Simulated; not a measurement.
# SnS2 (P6_3mc): band gap by G0W0 on LDA, part 2 of 3

Aim: the quasiparticle gap of SnS2 (P6_3mc), starting from LDA.

LDA, then G0W0 on it, plane waves, PAW. Known limits of the many-body steps: finite bands, screening cutoff and k mesh; no spin-orbit coupling in G0W0.

So far. Step 2 (The LDA band structure): Over mesh and path the gap is 1.214 eV, from k = (0.133, 0.133, 0.000) to k = (0.500, 0.000, 0.000). The least direct gap found is 1.438 eV, at k = (0.500, 0.000, 0.000). On the 12×12×2 mesh alone the same run gives 1.229 eV, so that mesh misses an edge of LDA: 1.229 − 1.214 = +0.015 eV.

### Step 3. One-shot GW

G0W0 replaces the xc potential by a self-energy built once from the orbitals of the start. Levels are corrected in the window of bands that the input names, at points of the mesh.

This step: G0W0 on LDA, plane waves, PAW; PAW set soft_1.

Contents of input.yaml:

```yaml
crystal:
  lattice:
    - [3.6758468805, 0.0, 0.0]
    - [-1.8379234402, 3.1833767789, 0.0]
    - [0.0, 0.0, 12.33894862]
  atoms:
    - { symbol: Sn, position: [0.33333333, 0.66666667, 0.62501007] }
    - { symbol: Sn, position: [0.66666667, 0.33333333, 0.12501007] }
    - { symbol: S, position: [0.66666667, 0.33333333, 0.74340412] }
    - { symbol: S, position: [0.33333333, 0.66666667, 0.24340412] }
    - { symbol: S, position: [0.0, 0.0, 0.00658781] }
    - { symbol: S, position: [0.0, 0.0, 0.50658781] }
kpoints:
  mp_grid: { grid: [6, 6, 2] }
hamiltonian:
  xc: lda
  pseudopotentials: { kind: paw, paw: { folder: soft_1 }, xc_functional: pbe }
scf:
  occupations: { method: fixed }
gw:
  n_empty_bands: 1069
  ecut_chi: 220.0
  qp_bands: [v2, c2]
  qp_kpoints: band_edges
  screening: { model: contour_deformation }
```

Launch:

```
$ dft run input.yaml --threads 4 --pin off --max-ram 138240MiB --backend cuda --events-out ev --progress --plain --runs-dir out --devices 1 --max-vram 26GiB
```

Numbers of over 12 decimals in the logs are rounded to 6 here.

Log:

```text
GPUs: using 1 of 1 available (devices: 1).
[...]
GPU FFT provider: cuFFT
GPU libraries: cuBLAS 13.8.2, cuFFT 12.4.0, cuSOLVER 12.3.4
Crystal: 6 atoms, lattice volume = 144.386 Å³
Basis set: ecut = 420 eV, 2837 PW (Γ)
Bands: 32, of which v1, the nominal top of the filled ones, is band 26 counted from 1 (25 counted from 0)
Symmetry: 12 space group operations
[...]
k-points: 14 of 72
[...]
GPU buffer pool allocated for 56250 grid points (all kernels)
[...]
SCF iter   1: F=—  HF=-15240.136771 eV  |F-HF|=—  |Δ(HF+E_count)|=         —  Δρ=2.89e-2  dr2=1.66e0  ethr=3.10e-3  ⟨swp⟩=4.9  Hψ=1873  notcnv=0  defer=56
[...]
SCF iter   9: F=-15239.621466 eV  HF=-15239.621466 eV  |F-HF|=3.34e-8  |Δ(HF+E_count)|=   1.59e-7  Δρ=3.93e-6  dr2=4.69e-8  ethr=1.92e-10  ⟨swp⟩=11.2  Hψ=2191  notcnv=0
SCF 1 converged in 9 iterations: F = -15239.621466 eV  dr2 = 4.69e-8
[...]
NSCF: frozen V_eff on 14 k-points, pencils in batches of 32, up to order 128
the band table was solved once the SCF had ended and its energy, with any forces and stress, was formed, with the checks that follow a solve (1939 applications of the Hamiltonian). They found nothing against the state; the energy, forces and stress were not computed again (output.eigenvalues in the input reference)
[...]
NSCF: frozen V_eff on 14 k-points
G₀W₀ screening: q 1/14
[... further progress lines ...]
SCF converged after 9 iterations
Free energy (F): -15239.621466 eV
[...]
Internal energy: -15239.621466 eV  (E = F + TS)
E sigma→0 (E₀):  -15239.621466 eV
Fermi energy:    5.398143 eV
[...]
--- Band table (eV; the first three rows and the last of 14) ---
  k-point 0: bands = [... 22 lower, 5.1897, 5.2648, 5.2648, 5.3483, 7.1626, 8.1824, 8.9065, 8.9878, ... 2 higher]
  k-point 1: bands = [... 22 lower, 5.2300, 5.2300, 5.2300, 5.2300, 7.7707, 7.7707, 8.9464, 8.9464, ... 2 higher]
  k-point 2: bands = [... 22 lower, 4.3551, 5.2677, 5.3497, 5.3927, 8.1044, 8.2239, 9.7028, 10.0124, ... 2 higher]
  k-point 13: bands = [... 22 lower, 4.7233, 4.7233, 4.7249, 4.7249, 7.9310, 7.9310, 11.4106, 11.4106, ... 2 higher]
--- G₀W₀: contour deformation, 7 samples at zero and on the imaginary axis and 1 off it, 72 q-points, 1069 empty bands' worth ---
  eigenvalues of the whole cell's RPA ε∞ on this k-mesh (on a slab, of 1 + 4πα/V) = 5.0817, 8.5835, 8.5835; static W/v taken at q = 0 is 0.130099
  bands read: the sum over 1095 bands ends inside a degenerate multiplet in 7 slots, whose members it reads at an even weight; the widest, k=1: bands 1093 to 1096 (counted from 1) at 3/4 each
  gw.qp_kpoints: band_edges: 13 of 14 stored k-points solved, in 1 pass; an edge of the gap read off the rows below is read off those points alone
    valence top: of the k-points left out ik 13 came nearest to being solved in a further pass, in band 26 (counted from 1, as in the quasiparticle table): it holds the edge there only if its correction is more favourable than any solved in that band by at least 0.655 eV; those differ by 0.101 eV
    conduction bottom: of the k-points left out ik 13 came nearest to being solved in a further pass, in band 28 (counted from 1, as in the quasiparticle table): it holds the edge there only if its correction is more favourable than any solved in that band by at least 1.294 eV; those differ by 0.052 eV
    ik  band        ε_KS         Σx   Σc(E_QP)       V_xc       Z   E_QP_lin       E_QP  E_QP is
     0    25      5.2648   -18.2745     1.5729   -16.1260  0.7300     4.6816     4.6893  root
     0    26      5.3483   -18.2726     1.9719   -15.6237  0.7272     4.6607     4.6715  root
     0    27      7.1626   -11.5570    -3.6556   -15.5629  0.7775     7.5141     7.5129  root
     0    28      8.1824   -12.1808    -3.9982   -16.5601  0.7604     8.5663     8.5635  root
     1    25      5.2300   -18.2511     1.5917   -16.0839  0.7293     4.6466     4.6545  root
     1    26      5.2300   -18.2511     1.5917   -16.0839  0.7293     4.6466     4.6545  root
     1    27      7.7707   -12.1779    -3.7386   -16.2544  0.7664     8.1102     8.1086  root
     1    28      7.7707   -12.1779    -3.7386   -16.2544  0.7664     8.1102     8.1086  root
     2    25      5.3497   -18.2640     1.9576   -15.6337  0.7271     4.6664     4.6772  root
     2    26      5.3927   -18.2525     1.5577   -16.1063  0.7315     4.7969     4.8043  root
     2    27      8.1044   -11.9396    -3.9573   -16.2718  0.7537     8.4819     8.4793  root
     2    28      8.2239   -11.7501    -4.0353   -16.1721  0.7521     8.6136     8.6106  root
     3    25      5.3320   -18.1955     1.5888   -16.0180  0.7306     4.7357     4.7434  root
     3    26      5.3320   -18.1955     1.5888   -16.0180  0.7306     4.7357     4.7434  root
     3    27      8.1775   -11.8521    -3.9986   -16.2315  0.7525     8.5612     8.5583  root
     3    28      8.1775   -11.8521    -3.9986   -16.2315  0.7525     8.5612     8.5583  root
     4    25      5.2281   -18.1560     1.9700   -15.5200  0.7258     4.5508     4.5621  root
     4    26      5.2777   -18.2234     1.6320   -15.9918  0.7297     4.6700     4.6782  root
     4    27      7.1590   -10.6602    -3.6911   -14.7191  0.7662     7.5285     7.5268  root
     4    28      7.4311   -10.6788    -3.8318   -14.8873  0.7634     7.8100     7.8078  root
     5    25      5.1860   -18.1260     1.6764   -15.8504  0.7282     4.5781     4.5867  root
     5    26      5.1860   -18.1260     1.6764   -15.8504  0.7282     4.5781     4.5867  root
     5    27      7.3149   -10.7594    -3.7609   -14.8904  0.7639     7.6870     7.6850  root
     5    28      7.3149   -10.7594    -3.7609   -14.8904  0.7639     7.6870     7.6850  root
     6    25      5.1085   -18.0983     1.9961   -15.4402  0.7242     4.4346     4.4466  root
     6    26      5.1915   -18.2220     1.6780   -15.9399  0.7283     4.5787     4.5875  root
     6    27      6.6274   -10.4077    -3.5088   -14.2623  0.7700     6.9745     6.9733  root
     6    28      6.9306   -10.6669    -3.6558   -14.6845  0.7666     7.2940     7.2924  root
     7    25      5.0890   -18.1123     1.7277   -15.7813  0.7265     4.4764     4.4858  root
     7    26      5.0890   -18.1123     1.7277   -15.7813  0.7265     4.4764     4.4858  root
     7    27      6.8546   -10.8358    -3.5458   -14.7177  0.7660     7.1921     7.1908  root
     7    28      6.8546   -10.8358    -3.5458   -14.7177  0.7660     7.1921     7.1908  root
     8    25      4.7421   -17.5610     1.9790   -14.9626  0.7207     4.1097     4.1228  root
     8    26      5.3981   -18.2622     1.8853   -15.7149  0.7280     4.7259     4.7362  root
     8    27      8.0287   -11.6896    -3.9613   -16.0333  0.7496     8.4140     8.4111  root
     8    28      8.2353   -11.8289    -4.0938   -16.3107  0.7441     8.6268     8.6233  root
     9    25      5.2191   -18.1235     1.8964   -15.5778  0.7265     4.5592     4.5699  root
     9    26      5.2191   -18.1235     1.8964   -15.5778  0.7265     4.5592     4.5699  root
     9    27      8.1335   -11.7691    -4.0295   -16.1842  0.7471     8.5224     8.5191  root
     9    28      8.1335   -11.7691    -4.0295   -16.1842  0.7471     8.5224     8.5191  root
    10    25      4.9636   -17.8750     1.9860   -15.2450  0.7221     4.3074     4.3196  root
    10    26      5.1127   -17.9973     1.9682   -15.3749  0.7240     4.4470     4.4585  root
    10    27      7.5953   -11.2131    -3.7815   -15.3548  0.7562     7.9576     7.9555  root
    10    28      7.8001   -11.4236    -3.9143   -15.7122  0.7513     8.1769     8.1744  root
    11    25      5.0894   -17.9793     1.9389   -15.3937  0.7242     4.4314     4.4427  root
    11    26      5.0894   -17.9793     1.9389   -15.3937  0.7242     4.4314     4.4427  root
    11    27      7.7112   -11.3641    -3.8455   -15.5748  0.7533     8.0787     8.0764  root
    11    28      7.7112   -11.3641    -3.8455   -15.5748  0.7533     8.0787     8.0764  root
    12    25      4.6840   -17.5584     2.0888   -14.8396  0.7162     4.0398     4.0541  root
    12    26      5.0821   -18.1017     1.9380   -15.5176  0.7234     4.4248     4.4361  root
    12    27      8.0030   -11.3323    -4.0137   -15.7305  0.7473     8.3904     8.3875  root
    12    28      8.0030   -11.3323    -4.0137   -15.7305  0.7473     8.3904     8.3875  root
```

Run time: 76 s. Hardware: 1 × NVIDIA H100 80GB HBM3 (shared by 3 runs) with 4 threads of AMD EPYC 7R13 (Zen 3), shared host; peak memory 4.2 GiB.

Numbers from this step:

```yaml
bands_summed: 1095
rpa_eps_infinity_on_this_mesh_eigenvalues: 5.082, 8.583, 8.583
plane_waves_in_the_screening_matrix: 1091
q_points_in_the_mesh: 72
g0w0_gap_over_the_corrected_points: 2.169 eV
k_of_the_valence_top: 0, 0.1667, 0
k_of_the_conduction_bottom: 0, -0.5, 0
starting_gap_on_the_mesh: 1.229 eV
z_at_the_valence_top: 0.7315
z_at_the_conduction_bottom: 0.7700
least_direct_g0w0_gap_over_the_corrected_points: 2.386 eV
```

Over 13 of 14 irreducible mesh points the G0W0 gap is 2.169 eV, from k = (0.000, 0.167, 0.000) to k = (0.000, -0.500, 0.000). The LDA gap of this run on the mesh is 1.229 eV. Other states bound it: the two that bound the G0W0 gap lie 1.235 eV apart in LDA, so state for state the correction is 2.169 − 1.235 = +0.934 eV, while gap against gap it is 2.169 − 1.229 = +0.940 eV. The start of this run differs from the step before in mesh (12×12×2 and 6×6×2).

Labels follow the order of the start: v1 is the top filled band, c1 the lowest empty one; levels that stay degenerate share a row, the window can cut a multiplet, doubted levels are not marked in this list, bands outside the window were not corrected, and the list may be a part of the corrected levels. The levels before and after the correction (eV, zero at the valence-band top of each column):

```csv
,conduction bottom,valence top
Kohn-Sham,1.23,0.00
G0W0,2.17,0.00
```

```csv
,level,occupation,energy (eV)
Kohn-Sham,(0 0.167 0) v2,2,-0.048
Kohn-Sham,(0 0.167 0) v1,2,-0.005
Kohn-Sham,(0 0.167 0) c1,0,2.706
Kohn-Sham,(0 0.167 0) c2,0,2.826
Kohn-Sham,(0 -0.5 0) v2,2,-0.290
Kohn-Sham,(0 -0.5 0) v1,2,-0.207
Kohn-Sham,(0 -0.5 0) c1,0,1.229
Kohn-Sham,(0 -0.5 0) c2,0,1.532
G0W0,(0 0.167 0) v2,2,-0.127
G0W0,(0 0.167 0) v1,2,0.000
G0W0,(0 0.167 0) c1,0,3.675
G0W0,(0 0.167 0) c2,0,3.806
G0W0,(0 -0.5 0) v2,2,-0.358
G0W0,(0 -0.5 0) v1,2,-0.217
G0W0,(0 -0.5 0) c1,0,2.169
G0W0,(0 -0.5 0) c2,0,2.488
```

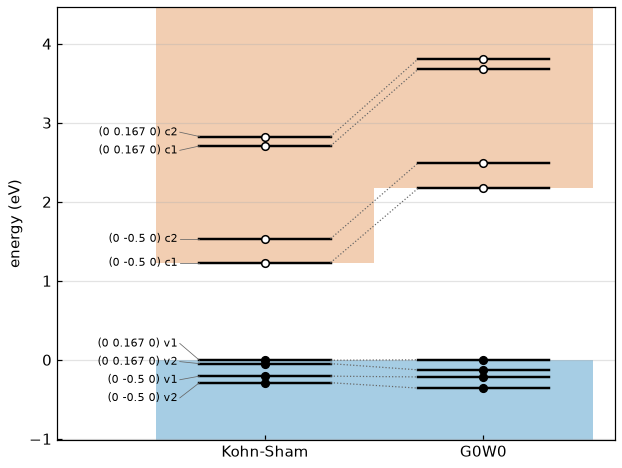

Levels before and after the correction. Shaded: valence and conduction bands. Filled marks are occupied levels, open marks empty ones.

The parts of the quasiparticle energy for the two states that bound the G0W0 gap, in eV on the run's own scale (QP = start + Σx + Σc − Vxc, with Σc at the quasiparticle energy):

```csv
edge,k,band,start,Σx,Σc,Vxc,Z,QP
valence top,"(0.000, 0.167, 0.000)",26,5.393,−18.253,1.558,−16.106,0.732,4.804
conduction bottom,"(0.000, -0.500, 0.000)",27,6.627,−10.408,−3.509,−14.262,0.770,6.973
```

(Part 2 of 3 ends here.)

[Paths, hosts, dates, memory and timing lines, banners, echoed tables and standing remarks are left out of the program output.]

[Logs are printed without paths, hosts, clocks, repeated set-up lines and the standing remarks that a program may print on its own settings, such as how far it seeks lower states.]

[Runs of the session that timed out or met a known fault of the program may be left out.]

[Cells called generated may have been cut or substituted from an entry of the Crystallography Open Database or the Materials Project.]

[Hosts, paths, dates, database ids (printed as entryN), source tags and the programs' standing remarks are cut or masked in the printed files.]

[Where an RPA ε∞ is given, it is that of the G0W0 mesh and is not shown converged in it. Names of k-points follow the symmetry that the program found, which can be lower than the space group named. Band edges on a path are those of the sampled points; other points can move an edge, and change direct to indirect where valleys lie close.]

[Hybrid gaps are those of their k-mesh and are not shown converged in it.]
